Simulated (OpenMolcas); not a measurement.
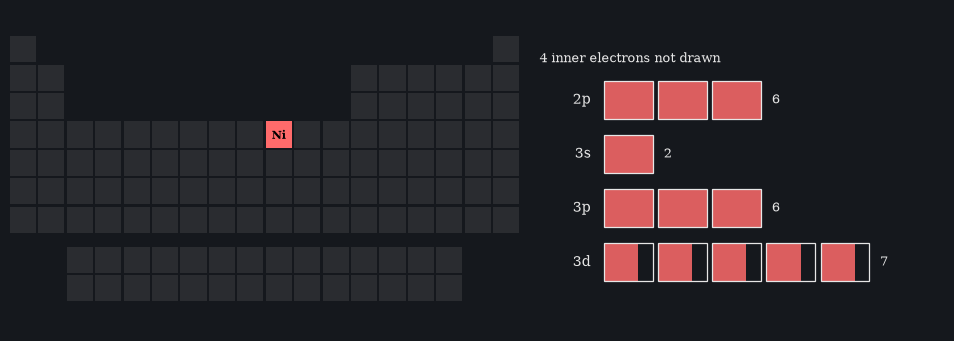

**Figure 1.** Left, the place of nickel in the periodic table; right, the outer shells of the leading configuration of the lowest level: a box for each of the 2l + 1 orbitals, shaded by the share of the shell that is filled, with the electron count at the right.

Run report: Ni³⁺, multiconfigurational calculation

Ni³⁺, among 6 point charges of −2 e at 1.81 Å, trigonal prism (D3h), axial distortion 1.07, whose field is part of the energies. Computed at this level: state-averaged SS-CASPT2, IPEA shift 0.25, imaginary shift 0.1 hartree, closed shells 3s 3p correlated, active space 7 electrons in the shell 3d, basis ANO-RCC-VDZP, DKH2 scalar Hamiltonian, spin-orbit coupling by RASSI with atomic mean-field integrals (OpenMolcas).

## Input file
```
&GATEWAY
Coord
1

Ni 0.0 0.0 0.0
Basis=ANO-RCC-VDZP
Group=NoSym
NoMove
AngMom=0.0 0.0 0.0
AMFI
XField
6 Angstrom 0
1.436681 0.000000 1.100931 -2.000000
-0.718340 1.244202 1.100931 -2.000000
-0.718340 -1.244202 1.100931 -2.000000
1.436681 0.000000 -1.100931 -2.000000
-0.718340 1.244202 -1.100931 -2.000000
-0.718340 -1.244202 -1.100931 -2.000000
&SEWARD
&RASSCF
FileOrb=start.orb
Symmetry=1
Spin=4
nActEl=7 0 0
Inactive=9
Ras2=5
CIRoot=10 10 1
SDav=10
CIMx=300
Iter=120 100
PrWF=0.3
OrbListing=Nothing
MaxOrb=0
>>> COPY $Project.JobIph JOB001
&RASSCF
FileOrb=start.orb
Symmetry=1
Spin=2
nActEl=7 0 0
Inactive=9
Ras2=5
CIRoot=40 40 1
SDav=40
CIMx=300
Iter=120 100
PrWF=0.3
OrbListing=Nothing
MaxOrb=0
>>> COPY $Project.JobIph JOB002
&RASSI
NrOfJobIphs=2 10 40
1 2 3 4 5 6 7 8 9 10
1 2 3 4 5 6 7 8 9 10 11 12 13 14 15 16 17 18 19 20 21 22 23 24 25 26 27
28 29 30 31 32 33 34 35 36 37 38 39 40
IphNames
JOB001
JOB002
EJob
SpinOrbit
DIPRint=1.0
SOCoupling=1000.0
Subsets=2
Property=9
'ANGMOM' 1 'ANGMOM' 2 'ANGMOM' 3 'MLTPL  1' 1 'MLTPL  1' 2 'MLTPL  1' 3
'AMFI' 1 'AMFI' 2 'AMFI' 3
SOProperty=3
'ANGMOM' 1 'ANGMOM' 2 'ANGMOM' 3
>>> COPY JOB001 $Project.JobIph
&CASPT2
Multistate=10 1 2 3 4 5 6 7 8 9 10
NoMult
Frozen=5
IPEA=0.25
Imaginary=0.1
MaxIter=60
WThr=0.0 0.3 0.05
PrWF=0.5
NoMix
>>> COPY JOB002 $Project.JobIph
&CASPT2
Multistate=40 1 2 3 4 5 6 7 8 9 10 11 12 13 14 15 16 17 18 19 20 21 22
23 24 25 26 27 28 29 30 31 32 33 34 35 36 37 38 39 40
NoMult
Frozen=5
IPEA=0.25
Imaginary=0.1
MaxIter=60
WThr=0.0 0.3 0.05
PrWF=0.5
NoMix
```

The file start.orb holds starting orbitals from an earlier step. A driver script formed the levels outside the program, from RASSI's spin-orbit matrix and the CASPT2 energies (for multi-state variants, the effective Hamiltonian), averaged over the components of each term or state. The log and the time are those of the CASPT2 step.

Command:
```bash
OMP_NUM_THREADS=1 MOLCAS_MEM=1689 MOLCAS_PROJECT=a pymolcas a.inp > a.log  # once for each step of the input, in one work folder
```

## The program's output (extracts)
```
--- CASPT2 ---
Orbital specifications:
      -----------------------

      Symmetry species                           1
                                                 a
      Frozen orbitals                            5
      Inactive orbitals                          4
      Active orbitals                            5
      Secondary orbitals                        20
      Deleted orbitals                           0
      Number of basis functions                 34
Type of calculation                        SS-CASPT2
      Fock operator                              state-specific
      IPEA shift                                 0.25
      Real shift                                 0.00
      Imaginary shift                            0.10
      The input orbitals will be transformed to quasi-canonical
Reference energy:       -1527.5009640117
      E2 (Non-variational):      -0.3719114638
      Shift correction:          -0.0000877516
      E2 (Variational):          -0.3719992153
      Total energy:           -1527.8729632270
      Residual norm:              0.0000004528
      Reference weight:           0.95114
      Contributions to the CASPT2 correlation energy
      Active & Virtual Only:         -0.1491722226
      One Inactive Excited:          -0.1657027710
      Two Inactive Excited:          -0.0570364702
Reference energy:       -1527.5009640102
      E2 (Non-variational):      -0.3715218184
      Shift correction:          -0.0000872915
      E2 (Variational):          -0.3716091099
      Total energy:           -1527.8725731200
      Residual norm:              0.0000004341
      Reference weight:           0.95126
      Contributions to the CASPT2 correlation energy
      Active & Virtual Only:         -0.1490706825
      One Inactive Excited:          -0.1654753026
      Two Inactive Excited:          -0.0569758333
::    CASPT2 Root  1     Total energy:  -1527.87296323
::    CASPT2 Root  2     Total energy:  -1527.87257312
::    CASPT2 Root  3     Total energy:  -1527.86033571
::    CASPT2 Root  4     Total energy:  -1527.86030738
::    CASPT2 Root  5     Total energy:  -1527.85800024
::    CASPT2 Root  6     Total energy:  -1527.85800027
::    CASPT2 Root  7     Total energy:  -1527.85134688
::    CASPT2 Root  8     Total energy:  -1527.78490243
::    CASPT2 Root  9     Total energy:  -1527.77179868
::    CASPT2 Root 10     Total energy:  -1527.77179555
--- CASPT2 ---
Orbital specifications:
      -----------------------

      Symmetry species                           1
                                                 a
      Frozen orbitals                            5
      Inactive orbitals                          4
      Active orbitals                            5
      Secondary orbitals                        20
      Deleted orbitals                           0
      Number of basis functions                 34
Type of calculation                        SS-CASPT2
      Fock operator                              state-specific
      IPEA shift                                 0.25
      Real shift                                 0.00
      Imaginary shift                            0.10
      The input orbitals will be transformed to quasi-canonical
Reference energy:       -1527.3980254237
      E2 (Non-variational):      -0.3817531057
      Shift correction:          -0.0000935300
      E2 (Variational):          -0.3818466356
      Total energy:           -1527.7798720593
      Residual norm:              0.0000009800
      Reference weight:           0.94920
      Contributions to the CASPT2 correlation energy
      Active & Virtual Only:         -0.1532277677
      One Inactive Excited:          -0.1695485037
      Two Inactive Excited:          -0.0589768343
Reference energy:       -1527.3980254153
      E2 (Non-variational):      -0.3817530387
      Shift correction:          -0.0000935039
      E2 (Variational):          -0.3818465426
      Total energy:           -1527.7798719579
      Residual norm:              0.0000009745
      Reference weight:           0.94920
      Contributions to the CASPT2 correlation energy
      Active & Virtual Only:         -0.1532278511
      One Inactive Excited:          -0.1695484357
      Two Inactive Excited:          -0.0589767518
::    CASPT2 Root  1     Total energy:  -1527.77987206
::    CASPT2 Root  2     Total energy:  -1527.77987196
::    CASPT2 Root  3     Total energy:  -1527.77989911
::    CASPT2 Root  4     Total energy:  -1527.77685229
::    CASPT2 Root  5     Total energy:  -1527.77685253
::    CASPT2 Root  6     Total energy:  -1527.77673942
::    CASPT2 Root  7     Total energy:  -1527.77671324
::    CASPT2 Root  8     Total energy:  -1527.77051298
::    CASPT2 Root  9     Total energy:  -1527.77045748
::    CASPT2 Root 10     Total energy:  -1527.75558883
::    CASPT2 Root 11     Total energy:  -1527.75547164
::    CASPT2 Root 12     Total energy:  -1527.75546812
::    CASPT2 Root 13     Total energy:  -1527.74901241
::    CASPT2 Root 14     Total energy:  -1527.74906286
::    CASPT2 Root 15     Total energy:  -1527.74961460
::    CASPT2 Root 16     Total energy:  -1527.74961303
::    CASPT2 Root 17     Total energy:  -1527.75311454
::    CASPT2 Root 18     Total energy:  -1527.73658273
::    CASPT2 Root 19     Total energy:  -1527.73653533
::    CASPT2 Root 20     Total energy:  -1527.73175051
::    CASPT2 Root 21     Total energy:  -1527.73175072
::    CASPT2 Root 22     Total energy:  -1527.72227895
::    CASPT2 Root 23     Total energy:  -1527.72224899
::    CASPT2 Root 24     Total energy:  -1527.73740178
::    CASPT2 Root 25     Total energy:  -1527.73740414
::    CASPT2 Root 26     Total energy:  -1527.72777483
::    CASPT2 Root 27     Total energy:  -1527.72774519
::    CASPT2 Root 28     Total energy:  -1527.73052253
::    CASPT2 Root 29     Total energy:  -1527.66311004
::    CASPT2 Root 30     Total energy:  -1527.66313727
```

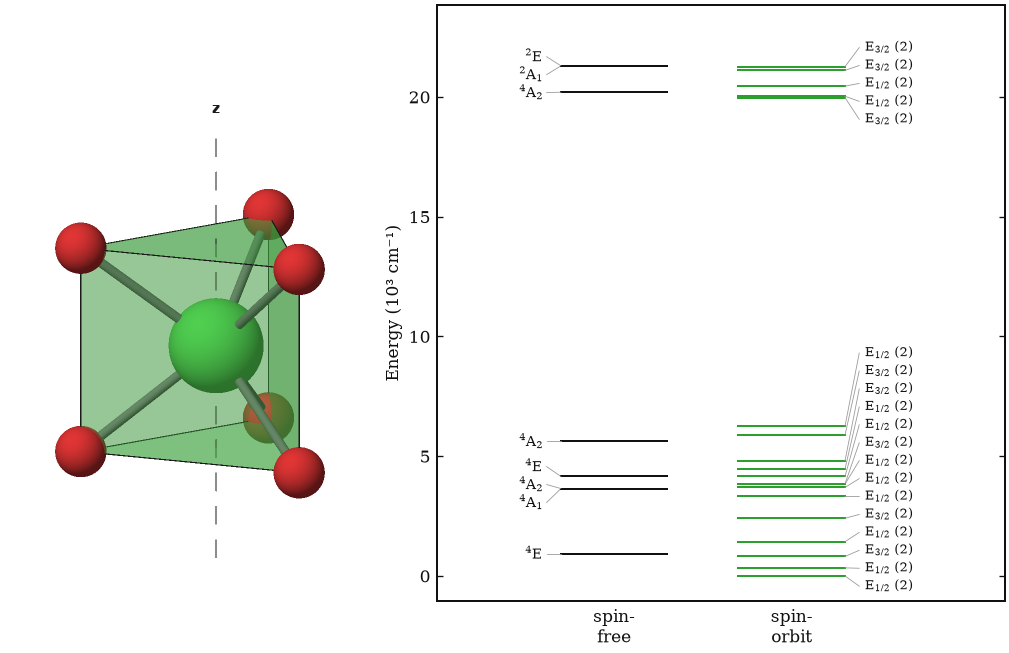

**Figure 2.** Ni³⁺ (3d⁷) among 6 point charges of −2 e at 1.81 Å, arranged as: trigonal prism (D3h), axial distortion 1.07, with its levels. Labels give the representation in O, Td, D4 or D3 as the site allows (double group for half-integer spin) where it could be assigned and, in brackets, the degeneracy; spin-free states, where drawn, share the zero of the spin-orbit levels. The ground level is E₁/₂, a Kramers doublet, 100 % from states of spin multiplicity 4. Its principal g values are 0.00, 0.00 and 9.93, easy-axis. The next level lies at 339 cm⁻¹ (E₁/₂). The lowest spin-free state is ⁴E, from the free-ion F term; of the same spin there follow at 2,730 cm⁻¹ (⁴A₁), 2,730 cm⁻¹ (⁴A₂) and 3,240 cm⁻¹ (⁴E) above it.

## Key numbers

```tsv
quantity	value
outcome	converged
energy of the lowest spin-free term	−1527.87277 hartree
energy of the lowest spin-orbit level	−1527.87694 hartree
CASPT2 correlation energy	−0.3718 hartree
largest spread among components of a term	85.6 cm⁻¹
lowest reference weight	0.944
hardware	1 thread of Arm Neoverse V2, 24 GiB of memory available, shared host
wall time	3.7 s
```

## Remarks

The components of ⁴E, which symmetry makes degenerate, are split by 86 cm⁻¹ in CASPT2. This is an artefact; the levels of such states rest on averages and are uncertain by about as much. To bear in mind: point charges lack covalency, field too small at true ligand charges; small active space favours high spin, ground spin may be wrong.
